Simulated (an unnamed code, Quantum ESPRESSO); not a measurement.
# RbH (Fm-3m): Raman and infrared activity, part 2 of 3

Aim: Raman and infrared lines of RbH (Fm-3m).

Quantum ESPRESSO 8.0 development, patched; DFT LDA, scalar-relativistic, plane waves, PseudoDojo norm-conserving pseudopotentials.

So far. Step 2 (A first look): A gap of 2.5 eV opens on this mesh, so the crystal is taken as an insulator; the start stands at -1.5 GPa. Step 4 (Ground state): The cell stands at -0.008 GPa, close enough for phonons. The relaxed cell has a = 5.787 Å (conventional setting).

The database entry behind the starting cell differs from later determinations by our own check (0.1 to 0.3 % short, probably kX units), so it need not match the best structure at ambient conditions.

## 5. Linear response at Γ

At q = 0 one unit cell holds all displacements; symmetry groups them into irreducible representations that are solved one by one. The response to a field gives ε∞ and the Born charges, which polar modes need. Third-order response adds the Raman tensors.

The input, ph.in:

```
phonons
&INPUTPH
  prefix = 'x'
  outdir = './tmp'
  fildyn = 'g.dyn'
  tr2_ph = 1.0d-18
  epsil  = .true.
  lraman = .true.
  elop   = .true.
/
0.000000000000 0.000000000000 0.000000000000
```

Launch:

```bash
$ OMP_NUM_THREADS=1 mpirun -n 2 ph.x -nk 2 -in ph.in > ph.out
```

The log of the run:

```text
[banners, grids, parts of the stress and lines that vanish by symmetry left out]
[banner, memory and clock lines left out]
Program PHONON v.8.0dev

     Dynamical matrices for q-points given in input
     (   1q-points):
       N         xq(1)         xq(2)         xq(3)
       1   0.000000000   0.000000000   0.000000000

     ./tmp/x.save/

     IMPORTANT: XC functional enforced from input :
     Exchange-correlation= PW
                           (   1   4   0   0   0   0   0)
     Any further DFT definition will be discarded
     Please, verify this is what you really want

     G-vector sticks info

     Reading collected, re-writing distributed wavefunctions in ./tmp/

     Number and degeneracy of irreps per q-point
       N         xq(1)         xq(2)         xq(3)   N irreps
       1   0.000000000   0.000000000   0.000000000       2
        3   3

     Calculation of q =    0.0000000   0.0000000   0.0000000

     phonons

     bravais-lattice index     =            0
     lattice parameter (alat)  =       7.7321  a.u.
     unit-cell volume          =     326.8778 (a.u.)^3
     number of atoms/cell      =            2
     number of atomic types    =            2
     kinetic-energy cut-off    =      74.0000  Ry
     charge density cut-off    =     296.0000  Ry
     convergence threshold     =      1.0E-18
     beta                      =       0.7000
     number of iterations used =            4
     Exchange-correlation= PW
                           (   1   4   0   0   0   0   0)

     celldm(1)=    7.73215  celldm(2)=    0.00000  celldm(3)=    0.00000
     celldm(4)=    0.00000  celldm(5)=    0.00000  celldm(6)=    0.00000

     crystal axes: (cart. coord. in units of alat)
               a(1) = ( -0.7071  0.0000  0.7071 )
               a(2) = (  0.0000  0.7071  0.7071 )
               a(3) = ( -0.7071  0.7071  0.0000 )

     reciprocal axes: (cart. coord. in units 2 pi/alat)
               b(1) = ( -0.7071 -0.7071  0.7071 )
               b(2) = (  0.7071  0.7071  0.7071 )
               b(3) = ( -0.7071  0.7071 -0.7071 )

     Atoms inside the unit cell:

     Cartesian axes

     site n.  atom      mass           positions (alat units)
        1  Rb     85.4678   tau(    1) = (    0.00000    0.00000    0.00000  )
        2  H       1.0080   tau(    2) = (   -0.70711    0.70711    0.70711  )

     Computing dynamical matrix for
                    q = (   0.0000000   0.0000000   0.0000000 )

     49 Sym.Ops. (with q -> -q+G )

     G cutoff =  448.2624  (  27989 G-vectors)     FFT grid: ( 45, 45, 45)
     number of k points=    29
                       cart. coord. in units 2pi/alat
        k(    1) = (   0.0000000   0.0000000   0.0000000), wk =   0.0039062
        k(    2) = (  -0.0883883   0.0883883  -0.0883883), wk =   0.0312500
        k(    3) = (  -0.1767767   0.1767767  -0.1767767), wk =   0.0312500
        [... further k-points left out ...]

     PseudoPot. # 1 for Rb read from file:
     ./pseudo/Rb.upf
     Pseudo is Norm-conserving + core correction, Zval =  9.0

     PseudoPot. # 2 for H  read from file:
     ./pseudo/H.upf
     Pseudo is Norm-conserving, Zval =  1.0

     Mode symmetry, O_h (m-3m)  point group:

     Electric field:
     Dielectric constant
     Born effective charges as d Force / d E
     Raman tensor
     Electro-optic tensor

     Atomic displacements:
     There are    2 irreducible representations

     Representation     1      3 modes -  To be done

     Representation     2      3 modes -  To be done

     Alpha used in Ewald sum =   2.8000

     Electric Fields Calculation

     The passes end when |ddv_scf|^2 is under  6.1E-20 (on this mesh; tr2_ph alone asks  1.0E-18)

      iter #   1   av.it.:   5.5
      thresh= 1.000E-02 alpha_mix =  0.700 |ddv_scf|^2 =  3.768E-08

      [... iterations left out ...]
      iter #   8   av.it.:   9.4
      thresh= 6.063E-11 alpha_mix =  0.700 |ddv_scf|^2 =  1.428E-20

     End of electric fields calculation

          Dielectric constant in cartesian axis

          (       3.140105148      -0.000000000      -0.000000000 )
          (      -0.000000000       3.140105148       0.000000000 )
          (      -0.000000000       0.000000000       3.140105148 )

          Effective charges (d Force / dE) in cartesian axis without acoustic sum rule applied (asr)

           atom    1  Rb    Mean Z*:        1.03138
      Ex  (        1.03138        0.00000       -0.00000 )
      Ey  (        0.00000        1.03138        0.00000 )
      Ez  (       -0.00000        0.00000        1.03138 )
           atom    2  H     Mean Z*:       -1.03147
      Ex  (       -1.03147        0.00000        0.00000 )
      Ey  (        0.00000       -1.03147       -0.00000 )
      Ez  (        0.00000       -0.00000       -1.03147 )

          Effective charges Sum: Mean:       -0.00009
             -0.00009        0.00000       -0.00000
              0.00000       -0.00009        0.00000
             -0.00000        0.00000       -0.00009

          Effective charges (d Force / dE) in cartesian axis with asr applied:
           atom    1  Rb    Mean Z*:        1.03142
      E*x (        1.03142        0.00000       -0.00000 )
      E*y (       -0.00000        1.03142        0.00000 )
      E*z (       -0.00000        0.00000        1.03142 )
           atom    2  H     Mean Z*:       -1.03142
      E*x (       -1.03142       -0.00000        0.00000 )
      E*y (        0.00000       -1.03142       -0.00000 )
      E*z (        0.00000       -0.00000       -1.03142 )

     Calling punch_plot_e
     Writing on file  drho

     Computing Pc [DH,Drho] |psi>

     Derivative coefficient:  0.001000    Threshold: 1.00E-12
     Message from routine dhdrhopsi:
     some bands at k + dk did not converge to eth_ns: the Raman tensors may be inaccurate, compare with a run at another eth_ns or dek
     Non-scf  u_k: avg # of iterations = 19.7
     Non-scf Du_k: avg # of iterations = 23.3

          Dielectric constant from finite-differences

          (       3.140162816       0.000000000       0.000000000 )
          (       0.000000000       3.140162816      -0.000000000 )
          (       0.000000000      -0.000000000       3.140162816 )

              Electro-optic tensor is defined as
            the derivative of the dielectric tensor
              with respect to one electric field
                 units are Rydberg a.u.

            to obtain the static chi^2 multiply by 1/2

            to convert to pm/Volt multiply per 2.7502

          Electro-optic tensor in cartesian axis:

          (       0.000000000      -0.000000000       0.000000000 )
          (      -0.000000000      -0.000000000       0.000000000 )
          (       0.000000000       0.000000000       0.000000000 )

          (       0.000000000      -0.000000000       0.000000000 )
          (       0.000000000       0.000000000      -0.000000000 )
          (       0.000000000      -0.000000000       0.000000000 )

          (       0.000000000       0.000000000      -0.000000000 )
          (      -0.000000000      -0.000000000       0.000000000 )
          (      -0.000000000       0.000000000      -0.000000000 )

          Electro-optic tensor: contribution #   1

          (      -0.000000000      -0.000000000      -0.000000000 )
          (      -0.000000000       0.000000000      -0.000000000 )
          (      -0.000000000      -0.000000000       0.000000000 )

          (       0.000000000      -0.000000000       0.000000000 )
          (       0.000000000       0.000000000       0.000000000 )
          (      -0.000000000       0.000000000      -0.000000000 )

          (      -0.000000000      -0.000000000      -0.000000000 )
          (      -0.000000000      -0.000000000      -0.000000000 )
          (      -0.000000000      -0.000000000       0.000000000 )

          Electro-optic tensor: contribution #   2

          (       0.000000000      -0.000000000       0.000000000 )
          (       0.000000000      -0.000000000       0.000000000 )
          (      -0.000000000      -0.000000000       0.000000000 )

          (       0.000000000      -0.000000000       0.000000000 )
          (       0.000000000      -0.000000000       0.000000000 )
          (       0.000000000       0.000000000      -0.000000000 )

          (       0.000000000      -0.000000000       0.000000000 )
          (      -0.000000000       0.000000000      -0.000000000 )
          (      -0.000000000      -0.000000000       0.000000000 )

     Computing Second order response

      iter #   1   av.it.:   7.4
      thresh= 1.000E-02 alpha_mix =  0.700 |ddv_scf|^2 =  1.337E-06

      [... iterations left out ...]
      iter #   9   av.it.:  10.6
      thresh= 9.263E-11 alpha_mix =  0.700 |ddv_scf|^2 =  3.827E-21

          Raman tensor (au^-1) in cartesian axis

           atom      1
          (      -0.000000000      -0.000000000       0.000000000 )
          (      -0.000000000      -0.000000000       0.000000000 )
          (      -0.000000000       0.000000000      -0.000000000 )

          (       0.000000000       0.000000000       0.000000000 )
          (       0.000000000       0.000000000       0.000000000 )
          (      -0.000000000       0.000000000      -0.000000000 )

          (      -0.000000000      -0.000000000      -0.000000000 )
          (      -0.000000000      -0.000000000       0.000000000 )
          (       0.000000000       0.000000000      -0.000000000 )

           atom      2
          (      -0.000000000      -0.000000000      -0.000000000 )
          (       0.000000000      -0.000000000       0.000000000 )
          (      -0.000000000       0.000000000      -0.000000000 )

          (      -0.000000000       0.000000000       0.000000000 )
          (       0.000000000      -0.000000000       0.000000000 )
          (       0.000000000       0.000000000       0.000000000 )

          (      -0.000000000      -0.000000000      -0.000000000 )
          (      -0.000000000      -0.000000000      -0.000000000 )
          (      -0.000000000      -0.000000000      -0.000000000 )

     Raman tensor (A^2)

     atom #    1    pol.  1
     -0.382382184153E-21     -0.410075601389E-21      0.137401954751E-21
     -0.319184385843E-21     -0.305692721036E-21      0.351138328809E-21
     -0.898260841138E-22      0.214801505490E-21     -0.260247113263E-21
     atom #    1    pol.  2
      0.557418782841E-22      0.919563469782E-22      0.443804763408E-22
      0.182847562524E-21      0.260247113263E-21      0.285100180014E-21
[...]
atom #    1    pol.  3
[...]
atom #    2    pol.  1
[...]
atom #    2    pol.  2
[...]
atom #    2    pol.  3
[...]
-0.682571726122E-22     -0.520139182715E-22     -0.647954954576E-22

     Representation #   1 modes #   1   2   3

     Self-consistent Calculation

     The passes end when |ddv_scf|^2 is under  6.1E-20 (on this mesh; tr2_ph alone asks  1.0E-18)

      iter #   1   av.it.:   3.2
      thresh= 1.000E-02 alpha_mix =  0.700 |ddv_scf|^2 =  3.080E-09

      [... iterations left out ...]
      iter #   7   av.it.:  10.4
      thresh= 2.583E-10 alpha_mix =  0.700 |ddv_scf|^2 =  1.984E-20

     End of self-consistent calculation

     Convergence has been achieved

     Representation #   2 modes #   4   5   6

     Self-consistent Calculation

     The passes end when |ddv_scf|^2 is under  6.1E-20 (on this mesh; tr2_ph alone asks  1.0E-18)

      iter #   1   av.it.:   6.5
      thresh= 1.000E-02 alpha_mix =  0.700 |ddv_scf|^2 =  2.618E-07

      [... iterations left out ...]
      iter #   8   av.it.:  10.2
      thresh= 4.537E-11 alpha_mix =  0.700 |ddv_scf|^2 =  1.012E-20

     End of self-consistent calculation

     Convergence has been achieved

     Number of q in the star =    1
     List of q in the star:
          1   0.000000000   0.000000000   0.000000000

          Dielectric constant in cartesian axis

          (       3.140105148      -0.000000000      -0.000000000 )
          (      -0.000000000       3.140105148       0.000000000 )
          (      -0.000000000       0.000000000       3.140105148 )

          Effective charges (d Force / dE) in cartesian axis without acoustic sum rule applied (asr)

           atom    1  Rb    Mean Z*:        1.03138
      Ex  (        1.03138        0.00000       -0.00000 )
      Ey  (        0.00000        1.03138        0.00000 )
      Ez  (       -0.00000        0.00000        1.03138 )
           atom    2  H     Mean Z*:       -1.03147
      Ex  (       -1.03147        0.00000        0.00000 )
      Ey  (        0.00000       -1.03147       -0.00000 )
      Ez  (        0.00000       -0.00000       -1.03147 )

          Effective charges Sum: Mean:       -0.00009
             -0.00009        0.00000       -0.00000
              0.00000       -0.00009        0.00000
             -0.00000        0.00000       -0.00009

          Effective charges (d Force / dE) in cartesian axis with asr applied:
           atom    1  Rb    Mean Z*:        1.03142
      E*x (        1.03142        0.00000       -0.00000 )
      E*y (       -0.00000        1.03142        0.00000 )
      E*z (       -0.00000        0.00000        1.03142 )
           atom    2  H     Mean Z*:       -1.03142
      E*x (       -1.03142       -0.00000        0.00000 )
      E*y (        0.00000       -1.03142       -0.00000 )
      E*z (        0.00000       -0.00000       -1.03142 )

     Diagonalizing the dynamical matrix

     q = (    0.000000000   0.000000000   0.000000000 )

 **************************************************************************
     freq (    1) =      -0.012885 [THz] =      -0.429811 [cm-1]
     freq (    2) =      -0.012885 [THz] =      -0.429811 [cm-1]
     freq (    3) =      -0.012885 [THz] =      -0.429811 [cm-1]
     freq (    4) =      14.460258 [THz] =     482.342282 [cm-1]
     freq (    5) =      14.460258 [THz] =     482.342282 [cm-1]
     freq (    6) =      14.460258 [THz] =     482.342282 [cm-1]
 **************************************************************************

     Mode symmetry, O_h (m-3m)  point group:

     freq (   1-   3) =         -0.4  [cm-1]   --> T_1u G_15  G_4- I
     freq (   4-   6) =        482.3  [cm-1]   --> T_1u G_15  G_4- I
```

Read from the output:

```
miss of the charge sum rule                                       : 9.00e-5 e
largest acoustic frequency at the zone centre before the sum rule : -0.43 cm⁻¹
highest optical zone-centre mode (no LO-TO term)                  : 482.3 cm⁻¹
lowest optical zone-centre mode                                   : 482.3 cm⁻¹
mean high-frequency dielectric constant                           : 3.140
largest Born charge in size (third of the trace)                  : 1.032 e
```

Born charge (rows field, columns displacement), before the sum rule (e), principal values of the symmetric part by kind of site:

| atom | atoms with these values | low | middle | high | mean |
| --- | --- | --- | --- | --- | --- |
| Rb1 | 1 | 1.03 | 1.03 | 1.03 | 1.03 |
| H2 | 1 | -1.03 | -1.03 | -1.03 | -1.03 |

In full for H2:

```
-1.03  0.00  0.00
 0.00 -1.03  0.00
 0.00  0.00 -1.03
```

High-frequency dielectric tensor:

```
3.14 0.00 0.00
0.00 3.14 0.00
0.00 0.00 3.14
```

The acoustic modes at Γ come out as far as 0.4 cm⁻¹ from zero, where they should vanish, a small numerical error; the Born charges miss their sum rule by 9.0e-5 e, which is good.

## 6. Zone-centre analysis

A rigid shift of the crystal must cost nothing, but grids and finite bases break this; the acoustic sum rule is imposed before the matrix is diagonalised again. With Born charges the intensities follow, and the static dielectric tensor.

The input, dynmat.in:

```
&INPUT
  fildyn = 'g.dyn'
  asr    = 'simple'
  fileig = 'dynmat.eig'
  lperm  = .true.
/
```

Launch:

```bash
$ dynmat.x -in dynmat.in > dynmat.out
```

The log of the run:

```text
[banner, memory and clock lines left out]
Program DYNMAT v.8.0dev

     Reading Dynamical Matrix from file g.dyn
     ...Force constants read
     ...epsilon and Z* read
     ...Raman cross sections read
     A direction for q was not specified:TO-LO splitting will be absent

     Polarizability (A^3 units)
     multiply by 0.583646 for Clausius-Mossotti correction (not under assume_isolated = 'mt')
         8.249243   -0.000000   -0.000000
        -0.000000    8.249243    0.000000
        -0.000000    0.000000    8.249243

     IR activities are in (D/A)^2/amu units

# mode   [cm-1]    [THz]      IR
    1     -0.00   -0.0000    0.0000
    2     -0.00   -0.0000    0.0000
    3      0.00    0.0000    0.0000
    4    482.36   14.4607   24.6362
    5    482.36   14.4607   24.6362
    6    482.36   14.4607   24.6362

Electronic dielectric permittivity tensor (relative, adimensional)
         3.140105   -0.000000   -0.000000
        -0.000000    3.140105    0.000000
        -0.000000    0.000000    3.140105

 ... with zone-center polar mode contributions
         7.802418    0.000000    0.000000
         0.000000    7.802418   -0.000000
         0.000000   -0.000000    7.802418
```

Read from the output:

```yaml
highest_optical_zone_centre_mode_no_lo_to_term: 482.4 cm⁻¹
lowest_optical_zone_centre_mode: 482.4 cm⁻¹
mean_static_dielectric_constant: 7.802
```

Unit eigenvectors of the mass-weighted matrix after the sum rule; no LO-TO term. Modes at Γ, with each element's share of the kinetic energy:

```
mode  frequency (cm⁻¹)  symmetry  Rb %  H %
   1               0.0  acoustic    99    1
   2               0.0  acoustic    99    1
   3               0.0  acoustic    99    1
   4             482.4       T1u     1   99
   5             482.4       T1u     1   99
   6             482.4       T1u     1   99
```

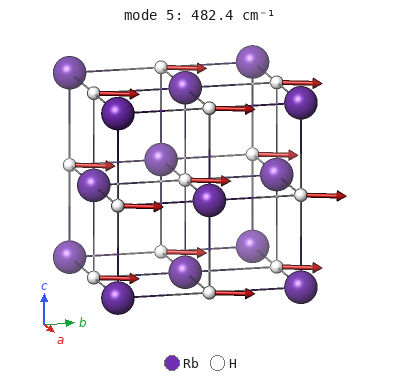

Displacement patterns of mode 5 at Γ; arrows are exaggerated. Some periodic images of atoms are drawn too.

Degenerate modes summed, no LO-TO term. Infrared lines, with heights relative to the strongest:

```csv
position (cm⁻¹),lines merged,label,"IR intensity, relative"
482,3,T1u,100
```

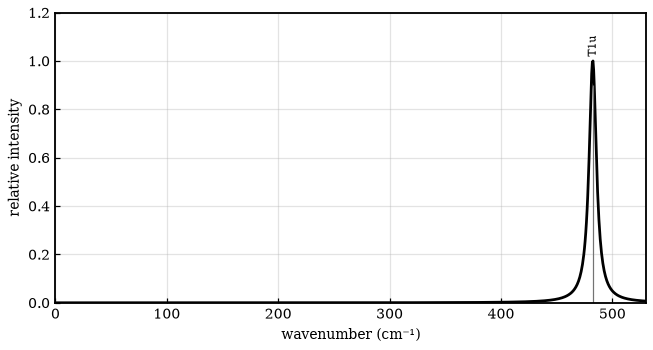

The infrared spectrum, broadened with Lorentzians of width 8 cm⁻¹; bars mark the lines.

Static dielectric tensor (ions relaxed, fixed cell):

```
7.80 0.00 0.00
0.00 7.80 0.00
0.00 0.00 7.80
```

The rule moves no optical mode by more than 0.1 cm⁻¹.

## 7. Sum rules set otherwise (asr no)

Without the rule the raw error of the acoustic modes shows.

The input, dynmat.in:

```
&INPUT
  fildyn = 'g.dyn'
  asr    = 'no'
  fileig = 'dynmat.eig'
  lperm  = .true.
/
```

Launch:

```bash
$ dynmat.x -in dynmat.in > dynmat.out
```

The log of the run:

```text
[banner, memory and clock lines left out]
Program DYNMAT v.8.0dev

     Reading Dynamical Matrix from file g.dyn
     ...Force constants read
     ...epsilon and Z* read
     ...Raman cross sections read
     A direction for q was not specified:TO-LO splitting will be absent

     Polarizability (A^3 units)
     multiply by 0.583646 for Clausius-Mossotti correction (not under assume_isolated = 'mt')
         8.249243   -0.000000   -0.000000
        -0.000000    8.249243    0.000000
        -0.000000    0.000000    8.249243

     IR activities are in (D/A)^2/amu units

# mode   [cm-1]    [THz]      IR
    1     -0.43   -0.0129    0.0000
    2     -0.43   -0.0129    0.0000
    3     -0.43   -0.0129    0.0000
    4    482.34   14.4603   24.6383
    5    482.34   14.4603   24.6383
    6    482.34   14.4603   24.6383

Electronic dielectric permittivity tensor (relative, adimensional)
         3.140105   -0.000000   -0.000000
        -0.000000    3.140105    0.000000
        -0.000000    0.000000    3.140105

 ... with zone-center polar mode contributions
         7.803097    0.000000    0.000000
         0.000000    7.803097   -0.000000
         0.000000   -0.000000    7.803097
```

Numbers from this step:

- highest optical zone-centre mode (no LO-TO term): 482.3 cm⁻¹
- lowest optical zone-centre mode: 482.3 cm⁻¹
- mean static dielectric constant: 7.803

Zone-centre frequencies as printed; negative means imaginary. Modes:

| mode | frequency (cm⁻¹) |
| --- | --- |
| 1 | -0.43 |
| 2 | -0.43 |
| 3 | -0.43 |
| 4 | 482.3 |
| 5 | 482.3 |
| 6 | 482.3 |

Against the first rule no mode moves by more than 0.5 cm⁻¹.

(Part 2 of 3 ends here.)

[Host names and launcher messages were left out of these logs when they were recorded.]

[Logs are printed without paths, hosts, clocks, repeated set-up lines and the standing remarks that a program may print on its own settings, such as how far it seeks lower states.]

[Hosts, paths, dates, database ids (printed as entryN), source tags and the programs' standing remarks are cut or masked in the printed files.]
